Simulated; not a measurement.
# CH₇PSi: a spread of methods and bases

How do the results and run time of CH₇PSi respond when the settings are drawn wide?

Computed with an electronic-structure code, Gaussian basis. Level: the settings change from run to run.

**1. The molecule**

The geometry comes from an earlier relaxation with PBE0-D4 in a triple-zeta def2 set; it is a stationary point, not always the lowest conformer.

SMILES `C[SiH2]P`, 10 atoms, charge 0, spin multiplicity 1.

Atoms are counted from 1 here; the program's logs count them from 0.

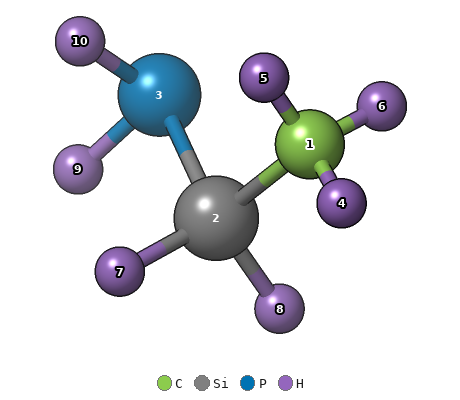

The structure; carbon green, silicon grey, phosphorus blue, hydrogen purple; atoms are numbered from 1 in the order of the file.

Coordinates:

```xyz
10
charge 0, multiplicity 1
C    -1.0114    0.6776   -0.9061
Si   -0.1437   -0.6466    0.0910
P     1.2559    0.3295    1.5704
H    -1.7290    0.2301   -1.5978
H    -0.2934    1.2570   -1.4911
H    -1.5503    1.3651   -0.2505
H     0.5638   -1.5924   -0.8161
H    -1.1295   -1.4275    0.8883
H     1.8889   -0.8909    1.9283
H     2.2317    0.6469    0.5868
```

**2. revPBE0/6-31++G****

Options: unrestricted orbitals.

Input file in.yaml:

```yaml
crystal:
  periodic: [false, false, false]
  atoms:
    - {symbol: C, position_ang: [-1.011422, 0.677609, -0.906142]}
    - {symbol: Si, position_ang: [-0.143721, -0.646638, 0.090983]}
    - {symbol: P, position_ang: [1.255918, 0.329450, 1.570375]}
    - {symbol: H, position_ang: [-1.729046, 0.230130, -1.597781]}
    - {symbol: H, position_ang: [-0.293366, 1.256957, -1.491129]}
    - {symbol: H, position_ang: [-1.550293, 1.365089, -0.250530]}
    - {symbol: H, position_ang: [0.563787, -1.592372, -0.816077]}
    - {symbol: H, position_ang: [-1.129534, -1.427509, 0.888341]}
    - {symbol: H, position_ang: [1.888898, -0.890883, 1.928289]}
    - {symbol: H, position_ang: [2.231679, 0.646869, 0.586774]}
basis:
  gaussian: {orbitals: "6-31++G**"}
magnetization: {spin_polarized: true, initial_magnetization: 0}
hamiltonian: {xc: {name: revPBE0}}
output: {forces: true}
```

Command:

```sh
dft run in.yaml --threads 2 --pin off --events-out ev --progress --plain --max-ram 4352MiB
```

The log of the run, shortened:

```text
Functional definition: revPBE0
  name "revPBE0"
  cite "Zhang & Yang, Phys. Rev. Lett. 80, 890 (1998) doi:10.1103/PhysRevLett.80.890"
  cite "Adamo & Barone, J. Chem. Phys. 110, 6158 (1999) doi:10.1063/1.478522"
  cite "Perdew, Burke & Ernzerhof, Phys. Rev. Lett. 77, 3865 (1996) doi:10.1103/PhysRevLett.77.3865"
[...]
956 factors; integrals over basis functions are off by at most 7.0e-4 eV
[...]
mean field -18313.71625361 eV, -673.0166588373 hartree, gradient 2.6e-5 eV, S^2 0.000000; 0 other end points of the search recorded, 0 dependent functions left out
[...]
reference -18313.71633947 eV, -673.0166619929 hartree; 21, 21 occupied and 86, 86 virtual orbitals, 956 factors
Total energy: -18313.71633947 eV, -673.0166619929 hartree
Atom 0 at    -1.011422     0.677609    -0.906142 Å, force    -0.070317     0.106347    -0.092938 eV/Å
Atom 1 at    -0.143721    -0.646638     0.090983 Å, force    -0.027044    -0.196855     0.079422 eV/Å
Atom 2 at     1.255918     0.329450     1.570375 Å, force     0.082726     0.025508     0.074247 eV/Å
Atom 3 at    -1.729046     0.230130    -1.597781 Å, force    -0.067457    -0.014193    -0.066616 eV/Å
Atom 4 at    -0.293366     1.256957    -1.491129 Å, force     0.034781     0.064442    -0.068990 eV/Å
Atom 5 at    -1.550293     1.365089    -0.250530 Å, force    -0.057741     0.067249     0.034144 eV/Å
Atom 6 at     0.563787    -1.592372    -0.816077 Å, force     0.039518    -0.042510    -0.034027 eV/Å
Atom 7 at    -1.129534    -1.427509     0.888341 Å, force    -0.037434    -0.035692     0.020816 eV/Å
Atom 8 at     1.888898    -0.890883     1.928289 Å, force     0.043066    -0.027715     0.063499 eV/Å
Atom 9 at     2.231679     0.646869     0.586774 Å, force     0.059903     0.053418    -0.009557 eV/Å
Dipole moment:    -0.029162    -0.025997    -0.229755 e Å
```

Wall time 3.9 s (2 threads of Arm Neoverse V1, shared host); peak memory 0.26 GiB.

Largest force 0.214 eV/Å, dipole 1.12 D, ⟨S²⟩ 0.000.

**3. CAM-B3LYP/aug-cc-pVDZ**

Set apart from the defaults: relativity set to none, the search for lower states set to off.

in.yaml, as its differences from that of step 2:

```diff
@@ -14,5 +14,4 @@
 basis:
-  gaussian: {orbitals: "6-31++G**"}
-magnetization: {spin_polarized: true, initial_magnetization: 0}
-hamiltonian: {xc: {name: revPBE0}}
-output: {forces: true}
+  gaussian: {orbitals: aug-cc-pVDZ}
+hamiltonian: {xc: {name: CAM-B3LYP}, pseudopotentials: {relativity: none}}
+scf: {lower_state_search: off}
```

The command is unchanged.

The log of the run, shortened:

```text
Functional definition: CAM-B3LYP
  name "CAM-B3LYP"
  cite "Yanai, Tew & Handy, Chem. Phys. Lett. 393, 51 (2004) doi:10.1016/j.cplett.2004.06.011"
  cite "Iikura, Tsuneda, Yanai & Hirao, J. Chem. Phys. 115, 3540 (2001) doi:10.1063/1.1383587"
  cite "Becke, Phys. Rev. A 38, 3098 (1988) doi:10.1103/PhysRevA.38.3098"
  cite "Lee, Yang & Parr, Phys. Rev. B 37, 785 (1988) doi:10.1103/PhysRevB.37.785"
  cite "Vosko, Wilk & Nusair, Can. J. Phys. 58, 1200 (1980) doi:10.1139/p80-159"
[...]
  # Exact exchange under (alpha + beta erf(omega r))/r, Becke's under what is left of 1/r.
[...]
1363 factors; their error is unknown
671 factors; integrals over basis functions are off by at most 1.0e-5 eV
[...]
mean field -18317.24180806 eV, -673.1462205736 hartree, gradient 2.4e-6 eV, S^2 0.000000; 0 other end points of the search recorded, 0 dependent functions left out
reference -18317.24198122 eV, -673.1462269374 hartree; 21, 21 occupied and 119, 119 virtual orbitals, 1363 factors
Total energy: -18317.24198122 eV, -673.1462269374 hartree
Checks for a lower state left out: stability, starts, cluster_reference, orbital_swaps, neighbouring_geometries, increment
```

Wall time 2 s (2 threads of Arm Neoverse V1, shared host); peak memory 0.3 GiB.

**4. wB97/def2-TZVPP**

Set apart from the defaults: density fitting with def2-universal-jkfit, a grid of angular degree 47, high accuracy.

in.yaml, as its differences from that of step 3:

```diff
@@ -14,4 +14,5 @@
 basis:
-  gaussian: {orbitals: aug-cc-pVDZ}
-hamiltonian: {xc: {name: CAM-B3LYP}, pseudopotentials: {relativity: none}}
-scf: {lower_state_search: off}
+  gaussian: {orbitals: def2-TZVPP, fitting: {mean_field: def2-universal-jkfit}, final_grid: {core_spheres: 20, valence_spheres: 16, degree: 47}}
+hamiltonian: {xc: {name: wB97}}
+accuracy: high
+output: {forces: true}
```

Same command.

The log of the run, shortened:

```text
Functional definition: wB97
  name "wB97"
  cite "Chai & Head-Gordon, J. Chem. Phys. 128, 084106 (2008) doi:10.1063/1.2834918"
  cite "Becke, J. Chem. Phys. 107, 8554 (1997) doi:10.1063/1.475007"
[...]
  # The coefficients of nought are those of the uniform gas.
[...]
      + integral(e_c_pw_opposite_spin*poly(b97_u_opposite, 1, cos1, cos2, cos3, cos4))
457 factors; integrals over basis functions are off by at most 1.1e0 eV
457 factors; integrals over basis functions are off by at most 5.3e-5 eV
[...]
mean field -18318.16087010 eV, -673.1799954809 hartree, gradient 6.0e-8 eV, S^2 0.000000; 0 other end points of the search recorded, 0 dependent functions left out
[...]
reference -18318.16086898 eV, -673.1799954395 hartree; 21, 21 occupied and 192, 192 virtual orbitals, 457 factors
Total energy: -18318.16086898 eV, -673.1799954395 hartree
Atom 0 at    -1.011422     0.677609    -0.906142 Å, force     0.020660    -0.042853     0.015513 eV/Å
Atom 1 at    -0.143721    -0.646638     0.090983 Å, force     0.000805     0.007449     0.083459 eV/Å
Atom 2 at     1.255918     0.329450     1.570375 Å, force     0.116872    -0.212303    -0.219501 eV/Å
Atom 3 at    -1.729046     0.230130    -1.597781 Å, force     0.011353     0.024293     0.006909 eV/Å
Atom 4 at    -0.293366     1.256957    -1.491129 Å, force    -0.018204     0.000681     0.003328 eV/Å
Atom 5 at    -1.550293     1.365089    -0.250530 Å, force     0.005018    -0.005110    -0.016251 eV/Å
Atom 6 at     0.563787    -1.592372    -0.816077 Å, force    -0.014853     0.061036     0.063971 eV/Å
Atom 7 at    -1.129534    -1.427509     0.888341 Å, force     0.048476     0.032802    -0.043588 eV/Å
Atom 8 at     1.888898    -0.890883     1.928289 Å, force    -0.070429     0.135667    -0.006942 eV/Å
Atom 9 at     2.231679     0.646869     0.586774 Å, force    -0.099698    -0.001662     0.113103 eV/Å
Dipole moment:    -0.042205    -0.005490    -0.212338 e Å
```

It took 6.5 s on 2 threads of Arm Neoverse V1, shared host; peak memory 0.39 GiB.

Largest force 0.327 eV/Å, dipole 1.04 D.

**5. B2GP-PLYP/6-31++G****

Set apart from the defaults: a grid of angular degree 11, the search for lower states set to off.

in.yaml, as its differences from that of step 4:

```diff
@@ -14,5 +14,5 @@
 basis:
-  gaussian: {orbitals: def2-TZVPP, fitting: {mean_field: def2-universal-jkfit}, final_grid: {core_spheres: 20, valence_spheres: 16, degree: 47}}
-hamiltonian: {xc: {name: wB97}}
-accuracy: high
+  gaussian: {orbitals: "6-31++G**", final_grid: {core_spheres: 5, valence_spheres: 4, degree: 11}}
+hamiltonian: {xc: {name: B2GP-PLYP}}
+scf: {lower_state_search: off}
 output: {forces: true}
```

Launched as before.

The log of the run, shortened:

```text
Functional definition: B2GP-PLYP
  name "B2GP-PLYP"
  cite "Karton, Tarnopolsky, Lamère, Schatz & Martin, J. Phys. Chem. A 112, 12868 (2008) doi:10.1021/jp801805p"
  cite "Becke, Phys. Rev. A 38, 3098 (1988) doi:10.1103/PhysRevA.38.3098"
  cite "Lee, Yang & Parr, Phys. Rev. B 37, 785 (1988) doi:10.1103/PhysRevB.37.785"
[...]
956 factors; integrals over basis functions are off by at most 7.0e-4 eV
[...]
mean field -18301.33786271 eV, -672.5617613623 hartree, gradient 9.7e-6 eV, S^2 0.000000; 0 other end points of the search recorded, 0 dependent functions left out
11 core orbitals not correlated: weight in the atoms' cores, before any rotation towards them, 1.000 or more for the frozen orbitals, at most 0.000 for the correlated occupied ones
reference -18301.33803857 eV, -672.5617678250 hartree; 10, 10 occupied and 86, 86 virtual orbitals, 956 factors
[...]
Atom 1 at    -0.143721    -0.646638     0.090983 Å, force    -0.098273    -0.319453     0.063636 eV/Å
Atom 2 at     1.255918     0.329450     1.570375 Å, force     0.308302    -0.206436    -0.126163 eV/Å
Atom 3 at    -1.729046     0.230130    -1.597781 Å, force     0.059581     0.051399     0.063489 eV/Å
Atom 4 at    -0.293366     1.256957    -1.491129 Å, force    -0.056970    -0.052183     0.021896 eV/Å
Atom 5 at    -1.550293     1.365089    -0.250530 Å, force     0.023340    -0.060126    -0.056601 eV/Å
Atom 6 at     0.563787    -1.592372    -0.816077 Å, force    -0.068318     0.118992     0.094253 eV/Å
Atom 7 at    -1.129534    -1.427509     0.888341 Å, force     0.101132     0.085720    -0.100470 eV/Å
Atom 8 at     1.888898    -0.890883     1.928289 Å, force    -0.066098     0.164081     0.043499 eV/Å
Atom 9 at     2.231679     0.646869     0.586774 Å, force    -0.103255     0.050019     0.138895 eV/Å
Dipole moment:    -0.031488    -0.027157    -0.214996 e Å
Checks for a lower state left out: starts, cluster_reference, orbital_swaps, neighbouring_geometries, increment
```

Wall time 2.8 s (2 threads of Arm Neoverse V1, shared host).

Largest force 0.392 eV/Å, dipole 1.05 D.

**6. r2SCANh/6-31G**

in.yaml, as its differences from that of step 5:

```diff
@@ -14,5 +14,4 @@
 basis:
-  gaussian: {orbitals: "6-31++G**", final_grid: {core_spheres: 5, valence_spheres: 4, degree: 11}}
-hamiltonian: {xc: {name: B2GP-PLYP}}
-scf: {lower_state_search: off}
+  gaussian: {orbitals: 6-31G}
+hamiltonian: {xc: {name: r2SCANh}}
 output: {forces: true}
```

Launched as before.

The log of the run, shortened:

```text
Functional definition: r2SCANh
  name "r2SCANh"
  cite "Bursch, Neugebauer, Ehlert & Grimme, J. Chem. Phys. 156, 134105 (2022) doi:10.1063/5.0086040"
  cite "Furness, Kaplan, Ning, Perdew & Sun, J. Phys. Chem. Lett. 11, 8208 (2020) doi:10.1021/acs.jpclett.0c02405"
  cite "Furness, Kaplan, Ning, Perdew & Sun, J. Phys. Chem. Lett. 11, 9248 (2020) doi:10.1021/acs.jpclett.0c03077"
  parent r2scan
[...]
631 factors; integrals over basis functions are off by at most 2.3e-4 eV
[...]
mean field -18312.36570987 eV, -672.9670272703 hartree, gradient 1.9e-5 eV, S^2 0.000000; 0 other end points of the search recorded, 0 dependent functions left out
[...]
reference -18312.36571814 eV, -672.9670275744 hartree; 21, 21 occupied and 28, 28 virtual orbitals, 631 factors
Total energy: -18312.36571814 eV, -672.9670275744 hartree
Atom 0 at    -1.011422     0.677609    -0.906142 Å, force    -0.257963     0.405130    -0.316326 eV/Å
Atom 1 at    -0.143721    -0.646638     0.090983 Å, force    -0.413477    -0.475853    -0.118734 eV/Å
Atom 2 at     1.255918     0.329450     1.570375 Å, force    -0.042810     0.475394     0.543970 eV/Å
Atom 3 at    -1.729046     0.230130    -1.597781 Å, force    -0.035342     0.005438    -0.036165 eV/Å
Atom 4 at    -0.293366     1.256957    -1.491129 Å, force     0.003955     0.046961    -0.046350 eV/Å
Atom 5 at    -1.550293     1.365089    -0.250530 Å, force    -0.025250     0.031121     0.010690 eV/Å
Atom 6 at     0.563787    -1.592372    -0.816077 Å, force     0.160527    -0.186884    -0.164708 eV/Å
Atom 7 at    -1.129534    -1.427509     0.888341 Å, force    -0.159314    -0.143407     0.113904 eV/Å
Atom 8 at     1.888898    -0.890883     1.928289 Å, force     0.313788    -0.406943     0.300454 eV/Å
Atom 9 at     2.231679     0.646869     0.586774 Å, force     0.455886     0.249042    -0.286735 eV/Å
Dipole moment:    -0.012073    -0.093563    -0.311780 e Å
```

It took 2.2 s on 2 threads of Arm Neoverse V1, shared host.

Largest force 0.724 eV/Å, dipole 1.56 D.

(Part 1 of 2 ends here.)
